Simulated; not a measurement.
# Relaxation around a Si vacancy in SiC

A Si vacancy in SiC, a crystal with space group P6₃mc: charge state −2, in a supercell of 107 atoms. The atoms were relaxed with r²SCAN.

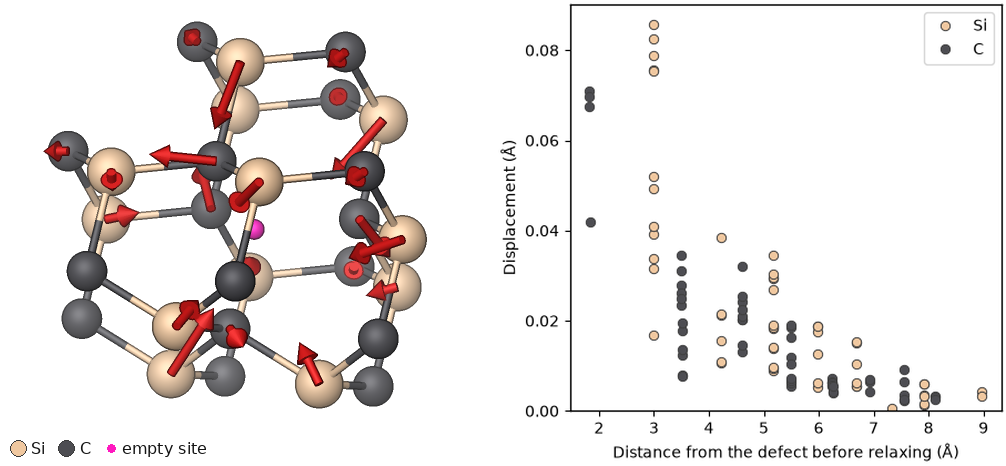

Left: the surroundings of the defect before relaxing, with arrows 17 times as long as the displacements. Right: how far each atom moves.

The nearest neighbours of the empty site are four C. Their distance from it grows from 1.83 to 1.87 Å on average. Most of their motion is sideways. The largest displacement is 0.09 Å; beyond 4.5 Å, half the shortest distance between a defect and its periodic image, no atom moves by more than 0.04 Å.

The run (relaxation of atoms, r2SCAN, Si53C54, 107 atoms, charge -2, k-mesh 1×1×1, cutoff 500 eV) took 1.9 min on 8 threads of Arm Neoverse V2, shared host.
